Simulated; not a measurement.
# Dielectric function of CsPbCl₃

CsPbCl₃ (space group Pm3̄m, No. 221), with a = 5.605 Å. The response was computed with PBEsol, from independent transitions between the bands, on a mesh of 4 × 4 × 4 k-points, with Gaussian lines of 0.17 eV full width.

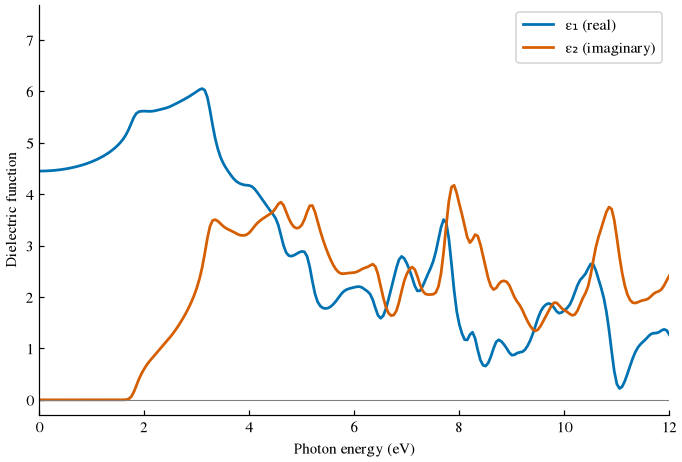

With the ions held still, the dielectric constant at zero frequency is 4.45; its root, 2.11, is the refractive index between the lattice vibrations and the gap. ε₂ is largest at 7.9 eV, where it reaches 4.17, with further clear peaks at 4.6, 5.2 and 10.9 eV. The smallest vertical gap on the mesh is 1.80 eV.

Small bumps, above all near the onset, can be left over from the k-mesh. The attraction between electron and hole is left out; it would move strength to lower energies. Local fields are left out too. PBEsol as a rule gives too small a gap, while the missing spin–orbit coupling, sizeable for Pb, as a rule widens it. As a pure bulk crystal this form is stable only at raised temperature.

Run time: 23 s on 4 threads of Intel Xeon at 2.50GHz (Skylake/Cascade Lake), shared host (SCF and optical response, PBEsol, CsPbCl3, 5 atoms, k-mesh 5×5×5, cutoff 420 eV, dense mesh 4×4×4).
